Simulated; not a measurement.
# The cluster CaI2: single points with varied inputs

Aim: run the cluster CaI2 under a spread of inputs, and see what each costs and gives.

The runs use an electronic-structure code, Gaussian basis; the settings change from run to run.

3 further runs of the same task are left out: 1 that didn't finish, 2 set aside as unsound or not needed.

**1. The geometry**

The geometry comes from an earlier relaxation with PBE-D4 in a triple-zeta def2 set; it is a stationary point. I takes a core potential in def2 sets; no spin-orbit term is included.

3 atoms, charge 0, spin multiplicity 1.

Atoms are counted from 1 here; the program's logs count them from 0.

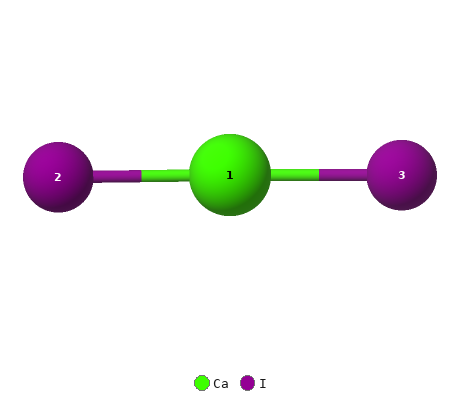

The geometry (calcium green, iodine purple); atoms are numbered from 1 in the order of the file.

**2. RPBE/def2-SVPD**

in.yaml

```yaml
crystal:
  periodic: [false, false, false]
  atoms:
    - {symbol: Ca, position_ang: [-0.007839, 0.006649, -0.008220]}
    - {symbol: I, position_ang: [-2.266331, -0.985801, 1.373469]}
    - {symbol: I, position_ang: [2.274170, 0.979151, -1.365249]}
basis:
  gaussian: {orbitals: def2-SVPD}
hamiltonian: {xc: {name: RPBE}}
scf: {omitted_lower_state_checks: [starts]}
```

Command:

```
$ dft run in.yaml --threads 4 --pin off --events-out ev --progress --plain --max-ram 3916MiB
```

Standard output:

```text
Functional definition: RPBE
  name "RPBE"
  cite "Hammer, Hansen & Nørskov, Phys. Rev. B 59, 7413 (1999) doi:10.1103/PhysRevB.59.7413"
  cite "Perdew, Burke & Ernzerhof, Phys. Rev. Lett. 77, 3865 (1996) doi:10.1103/PhysRevLett.77.3865"
  parameter kappa = 0.804
  parameter beta = 0.06672455060314922
  exchange = rpbe_x(kappa = kappa, mu = beta*pi^2/3)
  correlation = pbe_c(beta = beta)
these checks for a lower state are left out or cut short: starts
1068 factors; their error is unknown
mean field evaluation 1: about -34642.2815 eV, gradient 1.7e1 eV
mean field evaluation 2: about -34639.0311 eV, gradient 3.5e1 eV
mean field evaluation 4: about -34643.5262 eV, gradient 2.0e0 eV
mean field evaluation 8: about -34643.5325 eV, gradient 3.3e-3 eV
mean field -34643.53247513 eV, -1273.1263362315 hartree, gradient 1.6e-5 eV, S^2 0.000000; 0 other end points of the search recorded, 0 dependent functions left out
reference -34643.53253209 eV, -1273.1263383247 hartree; 35, 35 occupied and 62, 62 virtual orbitals, 1068 factors
Total energy: -34643.53253209 eV, -1273.1263383247 hartree
Checks for a lower state left out: starts
```

Wall time 0.8 s (4 threads of Arm Neoverse V2, shared host).

**3. SVWN5/def2-mTZVPP**

This run has atoms shaken by 0.15 Å, density fitting with def2-universal-jkfit, relativity set to scalar, the search for lower states set to off.

in.yaml

```yaml
crystal:
  periodic: [false, false, false]
  atoms:
    - {symbol: Ca, position_ang: [-0.104708, -0.107643, -0.094470]}
    - {symbol: I, position_ang: [-2.274709, -0.850788, 1.424441]}
    - {symbol: I, position_ang: [2.643978, 0.789618, -1.201133]}
basis:
  gaussian: {orbitals: def2-mTZVPP, fitting: {mean_field: def2-universal-jkfit}}
hamiltonian: {xc: {name: SVWN5}, pseudopotentials: {relativity: scalar}}
scf: {lower_state_search: off}
```

Launched as before.

Standard output:

```text
Functional definition: SVWN5
  name "SVWN5"
  cite "Dirac, Proc. Camb. Phil. Soc. 26, 376 (1930) doi:10.1017/S0305004100016108"
  cite "Slater, Phys. Rev. 81, 385 (1951) doi:10.1103/PhysRev.81.385"
  cite "Vosko, Wilk & Nusair, Can. J. Phys. 58, 1200 (1980) doi:10.1139/p80-159"
  exchange = slater_x
  correlation = vwn5_c
these checks for a lower state are left out or cut short: stability, starts, cluster_reference, orbital_swaps, neighbouring_geometries, increment
596 factors; integrals over basis functions are off by at most 1.2e-1 eV
mean field evaluation 1: about -34633.1168 eV, gradient 1.7e1 eV
mean field evaluation 2: about -34626.8409 eV, gradient 4.7e1 eV
mean field evaluation 4: about -34634.4531 eV, gradient 3.1e0 eV
mean field evaluation 8: about -34634.4927 eV, gradient 4.6e-2 eV
mean field evaluation 16: about -34634.4928 eV, gradient 3.7e-6 eV
mean field -34634.49275034 eV, -1272.7941324727 hartree, gradient 3.7e-6 eV, S^2 0.000000; 0 other end points of the search recorded, 0 dependent functions left out
reference -34634.49278180 eV, -1272.7941336288 hartree; 35, 35 occupied and 65, 65 virtual orbitals, 596 factors
Total energy: -34634.49278180 eV, -1272.7941336288 hartree
Relativity: scalar
Checks for a lower state left out: stability, starts, cluster_reference, orbital_swaps, neighbouring_geometries, increment
```

Run time: 0.35 s. Hardware: 4 threads of Arm Neoverse V2, shared host.

**4. B2PLYP/def2-SVPD**

in.yaml

```yaml
crystal:
  periodic: [false, false, false]
  atoms:
    - {symbol: Ca, position_ang: [-0.007839, 0.006649, -0.008220]}
    - {symbol: I, position_ang: [-2.266331, -0.985801, 1.373469]}
    - {symbol: I, position_ang: [2.274170, 0.979151, -1.365249]}
basis:
  gaussian: {orbitals: def2-SVPD}
hamiltonian: {xc: {name: B2PLYP}}
scf: {omitted_lower_state_checks: [starts]}
output: {forces: true}
```

Same command.

Standard output:

```text
Functional definition: B2PLYP
  name "B2PLYP"
  cite "Grimme, J. Chem. Phys. 124, 034108 (2006) doi:10.1063/1.2148954"
  cite "Becke, Phys. Rev. A 38, 3098 (1988) doi:10.1103/PhysRevA.38.3098"
  cite "Lee, Yang & Parr, Phys. Rev. B 37, 785 (1988) doi:10.1103/PhysRevB.37.785"
  parameter a = 0.53
  parameter c = 0.27
  exchange = (1 - a)*b88_x + a*exact_x
  correlation = (1 - c)*lyp_c + c*(mp2_os + mp2_ss)
these checks for a lower state are left out or cut short: starts
1193 factors; integrals over basis functions are off by at most 1.7e-4 eV
mean field evaluation 1: about -34617.7196 eV, gradient 1.5e1 eV
mean field evaluation 2: about -34617.8088 eV, gradient 1.5e1 eV
mean field evaluation 4: about -34618.9287 eV, gradient 8.2e-1 eV
mean field evaluation 8: about -34618.9371 eV, gradient 9.5e-3 eV
mean field evaluation 16: about -34618.9371 eV, gradient 4.8e-6 eV
mean field -34618.93714312 eV, -1272.2224744513 hartree, gradient 4.8e-6 eV, S^2 0.000000; 0 other end points of the search recorded, 0 dependent functions left out
13 core orbitals not correlated: weight in the atoms' cores, before any rotation towards them, 1.000 or more for the frozen orbitals, at most 0.000 for the correlated occupied ones
reference -34618.93730392 eV, -1272.2224803604 hartree; 22, 22 occupied and 62, 62 virtual orbitals, 1193 factors
second order -12.13738647 eV of doubles, -0.00000000 eV of singles
the calculation of the forces begins
Total energy: -34622.21439826 eV, -1272.3429113564 hartree
Atom 0 at    -0.007839     0.006649    -0.008220 Å, force     0.000228    -0.000139     0.000169 eV/Å
Atom 1 at    -2.266331    -0.985801     1.373469 Å, force    -0.186045    -0.080394     0.112065 eV/Å
Atom 2 at     2.274170     0.979151    -1.365249 Å, force     0.185817     0.080534    -0.112234 eV/Å
Dipole moment:    -0.012396     0.010510    -0.012993 e Å
Checks for a lower state left out: starts
```

Run time: 4 s. Hardware: 4 threads of Arm Neoverse V2, shared host.

Largest force 0.232 eV/Å, dipole 0.10 D.

**5. All runs side by side**

| level | charge | multiplicity | geometry | functions | energy (eV) | time |
| --- | --- | --- | --- | --- | --- | --- |
| RPBE/def2-SVPD | 0 | 1 | relaxed | 97 | -34643.533 | 0.8 s |
| SVWN5/def2-mTZVPP | 0 | 1 | shaken | 100 | -34634.493 | 0.35 s |
| B2PLYP/def2-SVPD | 0 | 1 | relaxed | 97 | -34622.214 | 4 s |

**6. What came out**

```
                                         quantity                      value
                                             runs                          3
                                         quickest  SVWN5/def2-mTZVPP, 0.35 s
                                          slowest      B2PLYP/def2-SVPD, 4 s
spread of total energies, same state and geometry                    21.3 eV
```

What this shows: Run time spans a factor of 11, from SVWN5/def2-mTZVPP to B2PLYP/def2-SVPD. The jobs differ in tasks and options as well as level. The totals spread over 21 eV; they can't be compared across methods or bases. At the PBE-D4/def2-TZVP geometry and in the same state, runs without warnings or point charges leave forces up to 0.23 eV/Å (B2PLYP/def2-SVPD).
